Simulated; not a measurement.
# Preparing CaWO4 (I4_1/a) as a host crystal, part 3 of 3

Aim: the runs on the perfect crystal CaWO4 (I4_1/a) that a defect calculation needs first.

Plane-wave PAW DFT, PBEsol; single point of the host's primitive cell on a dense mesh (the session's first sound run).

So far: Starting point; Primitive cell on a dense mesh; Self-consistent run; Defect free supercell relaxed from its symmetric sites.

### Step 5. Defect free supercell relaxed from displaced atoms

This step: plane-wave PAW DFT, PBEsol; relaxation of the defect-free supercell from random displacements, a test of the host's stability.

The input, pristine.rattled/input.yaml:

```yaml
crystal:
  lattice:
    - [10.446082568, 0.0, 0.0]
    - [0.0, 10.446082568, 0.0]
    - [0.0, 0.0, 11.2548005346]
  atoms:
    - { symbol: Ca, position: [0.0, 0.25, 0.75] }
    - { symbol: Ca, position: [0.25, 0.0, 0.25] }
    - { symbol: Ca, position: [0.0, 0.0, 0.5] }
    - { symbol: Ca, position: [0.25, 0.25, 0.0] }
    - { symbol: W, position: [0.0, 0.25, 0.25] }
    - { symbol: W, position: [0.25, 0.0, 0.75] }
    - { symbol: W, position: [0.0, 0.0, 0.0] }
    - { symbol: W, position: [0.25, 0.25, 0.5] }
    - { symbol: O, position: [0.1721385327, 0.3708435659, 0.4130274273] }
    - { symbol: O, position: [0.4221385327, 0.1208435659, 0.9130274273] }
    - { symbol: O, position: [0.0778614673, 0.3791564341, 0.9130274273] }
    - { symbol: O, position: [0.3278614673, 0.1291564341, 0.4130274273] }
    - { symbol: O, position: [0.0778614673, 0.1291564341, 0.3369725727] }
    - { symbol: O, position: [0.3278614673, 0.3791564341, 0.8369725727] }
    - { symbol: O, position: [0.1721385327, 0.1208435659, 0.8369725727] }
    - { symbol: O, position: [0.4221385327, 0.3708435659, 0.3369725727] }
    - { symbol: O, position: [0.1291564341, 0.4221385327, 0.6630274273] }
    - { symbol: O, position: [0.3791564341, 0.1721385327, 0.1630274273] }
    - { symbol: O, position: [0.1208435659, 0.3278614673, 0.1630274273] }
    - { symbol: O, position: [0.3708435659, 0.0778614673, 0.6630274273] }
    - { symbol: O, position: [0.1208435659, 0.0778614673, 0.0869725727] }
    - { symbol: O, position: [0.3708435659, 0.3278614673, 0.5869725727] }
    - { symbol: O, position: [0.1291564341, 0.1721385327, 0.5869725727] }
    - { symbol: O, position: [0.3791564341, 0.4221385327, 0.0869725727] }
    - { symbol: Ca, position: [0.0, 0.75, 0.75] }
    - { symbol: Ca, position: [0.25, 0.5, 0.25] }
    - { symbol: Ca, position: [0.0, 0.5, 0.5] }
    - { symbol: Ca, position: [0.25, 0.75, 0.0] }
    - { symbol: W, position: [0.0, 0.75, 0.25] }
    - { symbol: W, position: [0.25, 0.5, 0.75] }
[... 60 atom lines left out ...]
    - { symbol: O, position: [0.6208435659, 0.8278614673, 0.1630274273] }
    - { symbol: O, position: [0.8708435659, 0.5778614673, 0.6630274273] }
    - { symbol: O, position: [0.6208435659, 0.5778614673, 0.0869725727] }
    - { symbol: O, position: [0.8708435659, 0.8278614673, 0.5869725727] }
    - { symbol: O, position: [0.6291564341, 0.6721385327, 0.5869725727] }
    - { symbol: O, position: [0.8791564341, 0.9221385327, 0.0869725727] }
basis:
  ecutwfc: 420
  xc_grid: 2
hamiltonian:
  xc: pbesol
kpoints:
  mp_grid: { grid: [1, 1, 1] }
scf:
  occupations: { method: fermi_dirac, width: 0.01 }
  max_iter: 80
output:
  forces: true
relax:
  f_tol: 0.01
  max_steps: 120
  random_displacement: { amplitude: 0.08, seed: 57 }
checkpoint:
  write: "../pristine.rattled.run"
  compress: false
  write_wavefunctions: false
  write_every: 100000
```

The run is started by

```bash
$ dft run input.yaml --threads 4 --pin off --max-ram 7536MiB --backend cpu --events-out ev --progress --plain --runs-dir out
```

Numbers of over 12 decimals in the logs are rounded to 6 here.

Log:

```text
[...]
Crystal: 96 atoms, lattice volume = 1228.131 Å³
Basis set: ecut = 420 eV, 24001 PW (Γ), exchange–correlation on 144×144×160 points (8 copies of the dense FFT grid, shifted against one another)
Bands: 480, of which v1, the nominal top of the filled ones, is band 384 counted from 1 (383 counted from 0)
Symmetry: 1 space group operations
k-points: 1
[...]
SCF iter   1: F=—  HF=-228788.238621 eV  |F-HF|=—  |Δ(HF+E_count)|=         —  Δρ=1.63e-2  dr2=2.89e0  ethr=1.77e-3  ⟨swp⟩=6.0  Hψ=2034  notcnv=0  defer=42
[...]
SCF iter   9: F=-228787.588410 eV  HF=-228787.588411 eV  |F-HF|=9.60e-7  |Δ(HF+E_count)|=   1.64e-6  Δρ=1.08e-5  dr2=1.51e-6  ethr=3.26e-10  ⟨swp⟩=4.0  Hψ=1270  notcnv=0
SCF 1 converged in 9 iterations: F = -228787.588410 eV  dr2 = 1.51e-6
[...]
relax step   1: F+E_penalty+E_count = -228787.58841005 eV  Δ(F+E_penalty+E_count) = +0.000e0 eV  max|allowed force component| = 8.286e0 eV/Å  Δτ_max = 0.0000 Å  (9 SCF iters, dr2 threshold 2.50e-6 eV, accepted)
[... the SCF cycles and remarks between the steps are left out from here to the last step ...]
relax step   2: F+E_penalty+E_count = -228793.23736755 eV  Δ(F+E_penalty+E_count) = -5.649e0 eV  max|allowed force component| = 1.181e0 eV/Å  Δτ_max = 0.1939 Å  (7 SCF iters, dr2 threshold 1.00e-4 eV, accepted)
relax step   3: F+E_penalty+E_count = -228794.18692538 eV  Δ(F+E_penalty+E_count) = -9.496e-1 eV  max|allowed force component| = 5.231e-2 eV/Å  Δτ_max = 0.1337 Å  (7 SCF iters, dr2 threshold 8.72e-5 eV, accepted)
relax step   4: F+E_penalty+E_count = -228794.18693395 eV  Δ(F+E_penalty+E_count) = -8.565e-6 eV  max|allowed force component| = 5.218e-2 eV/Å  Δτ_max = 0.0000 Å  (5 SCF iters, accepted)
relax step   5: F+E_penalty+E_count = -228794.19400652 eV  Δ(F+E_penalty+E_count) = -7.073e-3 eV  max|allowed force component| = 3.341e-3 eV/Å  Δτ_max = 0.0181 Å  (9 SCF iters, dr2 threshold 1.70e-7 eV, accepted)
[...]
SCF iter   3: F=-228794.194007 eV  HF=-228794.194007 eV  |F-HF|=1.86e-9  |Δ(HF+E_count)|=   2.07e-9  Δρ=4.90e-7  dr2=2.02e-9  ethr=1.00e-12  ⟨swp⟩=1.0  Hψ=875  notcnv=0
SCF 6 converged in 3 iterations: F = -228794.194007 eV  dr2 = 2.02e-9
relax step   6: F+E_penalty+E_count = -228794.19400652 eV  Δ(F+E_penalty+E_count) = -1.601e-9 eV  max|allowed force component| = 3.335e-3 eV/Å  Δτ_max = 0.0000 Å  (3 SCF iters, accepted)
SCF converged after 3 iterations
Free energy (F): -228794.194007 eV
[...]
Internal energy: -228794.194007 eV  (E = F + TS)
E sigma→0 (E₀):  -228794.194007 eV
Fermi energy:    9.479686 eV
[...]
--- Forces (eV/Å), atoms counted from 1 ---
  atom   1  Ca    -0.00044039    -0.00083355     0.00014117
  atom   2  Ca     0.00012298     0.00120890     0.00002317
  atom   3  Ca    -0.00065221     0.00052273     0.00153928
  atom   4  Ca     0.00099041     0.00061993     0.00063754
  atom   5  W     -0.00169826    -0.00100163    -0.00047702
  atom   6  W      0.00051218     0.00102598     0.00005170
  atom   7  W     -0.00174981    -0.00194374     0.00168370
  atom   8  W      0.00118936    -0.00173700    -0.00109654
  atom   9  O      0.00153679    -0.00077027    -0.00046771
  atom  10  O     -0.00012183     0.00072025     0.00006482
  atom  11  O     -0.00060422    -0.00125200     0.00041163
  atom  12  O      0.00000886    -0.00069211     0.00071400
  atom  13  O     -0.00181611    -0.00244100     0.00031536
  atom  14  O     -0.00125175     0.00226619    -0.00185223
  atom  15  O     -0.00040011     0.00130195     0.00121040
  atom  16  O     -0.00016425     0.00168084     0.00018524
  atom  17  O     -0.00046883     0.00048777     0.00028670
  atom  18  O     -0.00105100    -0.00133946    -0.00185560
  atom  19  O     -0.00038396     0.00050356    -0.00162239
  atom  20  O     -0.00113559    -0.00054562     0.00093373
  atom  21  O     -0.00105734    -0.00044963     0.00051642
  atom  22  O      0.00115959     0.00115164     0.00044745
  atom  23  O     -0.00095708    -0.00095240     0.00154171
  atom  24  O     -0.00125350     0.00001823    -0.00062235
  atom  25  Ca    -0.00092999     0.00028826    -0.00172735
  atom  26  Ca     0.00096683    -0.00133138    -0.00229272
  atom  27  Ca     0.00030313    -0.00100062     0.00020159
  atom  28  Ca    -0.00039320    -0.00084212     0.00124926
  atom  29  W     -0.00194354    -0.00081633     0.00234462
  atom  30  W      0.00292658    -0.00033500    -0.00116833
  atom  31  W     -0.00081826     0.00098464    -0.00001208
  atom  32  W      0.00182007     0.00057073    -0.00106408
  atom  33  O      0.00097373    -0.00158224     0.00025340
  atom  34  O      0.00045130     0.00001405     0.00023687
  atom  35  O      0.00002449    -0.00086482    -0.00020877
  atom  36  O     -0.00085719     0.00139940     0.00022648
  atom  37  O      0.00202458    -0.00206744     0.00172378
  atom  38  O      0.00038148     0.00122949     0.00138067
  atom  39  O      0.00102499    -0.00065799     0.00040253
  atom  40  O     -0.00071323     0.00104697     0.00228397
[...]
atom  85  O      0.00144744     0.00010262     0.00059445
  atom  86  O     -0.00054003    -0.00071709     0.00214432
  atom  87  O      0.00088764     0.00333502     0.00013237
  atom  88  O      0.00042274    -0.00251073    -0.00130197
  atom  89  O      0.00079782     0.00052122     0.00063397
  atom  90  O     -0.00096361    -0.00081578    -0.00084100
  atom  91  O      0.00019268     0.00047845    -0.00065306
  atom  92  O      0.00062047    -0.00107798    -0.00021020
  atom  93  O     -0.00153601    -0.00177430    -0.00021206
  atom  94  O      0.00064494    -0.00093138     0.00139230
  atom  95  O      0.00045167     0.00076269     0.00071162
  atom  96  O      0.00063552     0.00066123    -0.00132498
  max |Σ_I F_I| component: 8.94e-6 eV/Å
--- Relaxed structure (6 steps of the walk, 6 accepted, 0 SCFs on fresh bases) ---
  F+E_penalty+E_count = -228794.19400652 eV   max|allowed force component| = 3.335e-3 eV/Å
  atoms:
    - { symbol: Ca, position: [-0.000196, 0.249912, 0.750487] }
    - { symbol: Ca, position: [0.249828, -1.8231194670720535e-5, 0.250457] }
    - { symbol: Ca, position: [-0.000259, -1.2124029934653112e-5, 0.500431] }
    - { symbol: Ca, position: [0.249852, 0.249885, 0.000513] }
    - { symbol: W, position: [-0.000173, 0.250125, 0.250527] }
    - { symbol: W, position: [0.249720, -0.000146, 0.750430] }
    - { symbol: W, position: [-0.000116, -3.847007073289142e-6, 0.000556] }
    - { symbol: W, position: [0.249689, 0.250009, 0.500337] }
    - { symbol: O, position: [0.171954, 0.371047, 0.413482] }
    - { symbol: O, position: [0.422085, 0.120681, 0.913452] }
    - { symbol: O, position: [0.077602, 0.379141, 0.913426] }
    - { symbol: O, position: [0.327490, 0.129118, 0.413365] }
    - { symbol: O, position: [0.077596, 0.129324, 0.337596] }
    - { symbol: O, position: [0.327515, 0.378908, 0.837606] }
    - { symbol: O, position: [0.172115, 0.120812, 0.837437] }
    - { symbol: O, position: [0.421990, 0.370804, 0.337592] }
    - { symbol: O, position: [0.128807, 0.422278, 0.663576] }
    - { symbol: O, position: [0.379063, 0.172242, 0.163481] }
    - { symbol: O, position: [0.120747, 0.327752, 0.163488] }
    - { symbol: O, position: [0.370656, 0.077514, 0.663443] }
    - { symbol: O, position: [0.120852, 0.077725, 0.087481] }
    - { symbol: O, position: [0.370551, 0.327546, 0.587483] }
    - { symbol: O, position: [0.128875, 0.172303, 0.587415] }
    - { symbol: O, position: [0.379025, 0.422232, 0.087552] }
    - { symbol: Ca, position: [-0.000299, 0.749966, 0.750505] }
    - { symbol: Ca, position: [0.249760, 0.500058, 0.250507] }
    - { symbol: Ca, position: [-0.000348, 0.500066, 0.500510] }
    - { symbol: Ca, position: [0.249787, 0.749981, 0.000443] }
    - { symbol: W, position: [-0.000261, 0.750154, 0.250344] }
    - { symbol: W, position: [0.249660, 0.499849, 0.750708] }
    - { symbol: W, position: [-0.000195, 0.499973, 0.000467] }
    - { symbol: W, position: [0.249544, 0.749965, 0.500421] }
    - { symbol: O, position: [0.171997, 0.870965, 0.413393] }
    - { symbol: O, position: [0.421910, 0.620658, 0.913369] }
    - { symbol: O, position: [0.077462, 0.879145, 0.913410] }
    - { symbol: O, position: [0.327303, 0.629023, 0.413509] }
    - { symbol: O, position: [0.077350, 0.629310, 0.337462] }
    - { symbol: O, position: [0.327365, 0.878899, 0.837418] }
    - { symbol: O, position: [0.171917, 0.620862, 0.837575] }
    - { symbol: O, position: [0.422007, 0.870806, 0.337472] }
    - { symbol: O, position: [0.128756, 0.922278, 0.663398] }
    - { symbol: O, position: [0.378817, 0.672311, 0.163422] }
    - { symbol: O, position: [0.120681, 0.827807, 0.163316] }
    - { symbol: O, position: [0.370429, 0.577514, 0.663555] }
    - { symbol: O, position: [0.120625, 0.577737, 0.087518] }
    - { symbol: O, position: [0.370431, 0.827564, 0.587510] }
    - { symbol: O, position: [0.128595, 0.672329, 0.587407] }
    - { symbol: O, position: [0.378978, 0.922254, 0.087543] }
    - { symbol: Ca, position: [0.499675, 0.249779, 0.750493] }
    - { symbol: Ca, position: [0.749823, -3.9201728071459675e-5, 0.250496] }
    - { symbol: Ca, position: [0.499630, -0.000138, 0.500461] }
    - { symbol: Ca, position: [0.749854, 0.249852, 0.000508] }
    - { symbol: W, position: [0.499828, 0.249925, 0.250640] }
    - { symbol: W, position: [0.749704, -0.000183, 0.750297] }
    - { symbol: W, position: [0.499879, -0.000141, 0.000472] }
    - { symbol: W, position: [0.749721, 0.249926, 0.500623] }
    - { symbol: O, position: [0.671996, 0.370769, 0.413572] }
    - { symbol: O, position: [0.922149, 0.120845, 0.913546] }
    - { symbol: O, position: [0.577543, 0.378789, 0.913528] }
    - { symbol: O, position: [0.827506, 0.129145, 0.413554] }
    - { symbol: O, position: [0.577520, 0.128968, 0.337595] }
    - { symbol: O, position: [0.827554, 0.379004, 0.837539] }
    - { symbol: O, position: [0.672025, 0.120581, 0.837458] }
    - { symbol: O, position: [0.922014, 0.371024, 0.337464] }
[...]
- { symbol: Ca, position: [0.499572, 0.749815, 0.750481] }
    - { symbol: Ca, position: [0.749728, 0.499973, 0.250499] }
    - { symbol: Ca, position: [0.499604, 0.499902, 0.500548] }
    - { symbol: Ca, position: [0.749756, 0.749917, 0.000431] }
    - { symbol: W, position: [0.499738, 0.749951, 0.250434] }
    - { symbol: W, position: [0.749688, 0.499789, 0.750514] }
    - { symbol: W, position: [0.499804, 0.499840, 0.000361] }
    - { symbol: W, position: [0.749543, 0.749925, 0.500658] }
[...]
- { symbol: O, position: [0.577275, 0.628941, 0.337424] }
    - { symbol: O, position: [0.827386, 0.878993, 0.837381] }
    - { symbol: O, position: [0.671868, 0.620535, 0.837605] }
    - { symbol: O, position: [0.922065, 0.871026, 0.337400] }
    - { symbol: O, position: [0.628778, 0.922042, 0.663329] }
    - { symbol: O, position: [0.878808, 0.672305, 0.163491] }
    - { symbol: O, position: [0.620703, 0.827609, 0.163460] }
    - { symbol: O, position: [0.870441, 0.577739, 0.663516] }
    - { symbol: O, position: [0.620629, 0.577595, 0.087409] }
    - { symbol: O, position: [0.870486, 0.827750, 0.587544] }
    - { symbol: O, position: [0.628597, 0.672106, 0.587558] }
    - { symbol: O, position: [0.878976, 0.922223, 0.087525] }
```

Elapsed: 64 s, on 4 threads of Arm Neoverse V2, shared host; peak memory 1.8 GiB.

The steps of the relaxation:

| step | energy less that of the first step (eV) | largest force component (eV/Å) |
| --- | --- | --- |
| 1 | 0.0000 | 8.2864 |
| 2 | -5.6490 | 1.1810 |
| 3 | -6.5985 | 0.0523 |
| 4 | -6.5985 | 0.0522 |
| 5 | -6.6056 | 0.0033 |
| 6 | -6.6056 | 0.0033 |

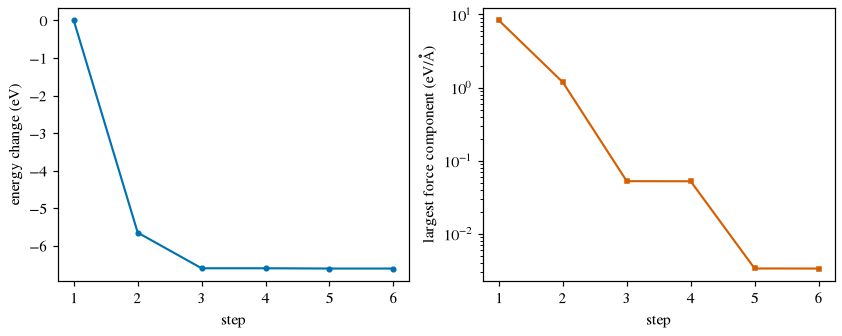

Energy and largest force along the relaxation.

The relaxation ends 69 meV an atom lower than the displaced start, with a largest force component of 0.0033 eV/Å.

### Step 6. Results

* supercell relaxed in its symmetry less the displaced and relaxed one: 0.000 eV
* energy an atom at the zone centre alone less that on the dense mesh: 0.001 eV

What this shows: Step 5: The energy fell by 6.606 eV from the randomly displaced start; the atoms end within 0.005 Å of the sites as typed, once the mean shift is taken out. The displaced cell ends within 0.01 eV of the symmetric one relaxed in its symmetry, so no lower structure shows in this supercell. All at zero temperature.

[Logs are printed without paths, hosts, clocks, repeated set-up lines and the standing remarks that a program may print on its own settings, such as how far it seeks lower states.]

[Hosts, paths, dates, database ids (printed as entryN), source tags and the programs' standing remarks are cut or masked in the printed files.]

[Runs of the host that timed out are not shown.]

[For some hosts the program warned that the k-mesh of the response run may be too coarse for force constants and the static dielectric constant; such warnings are not always shown.]
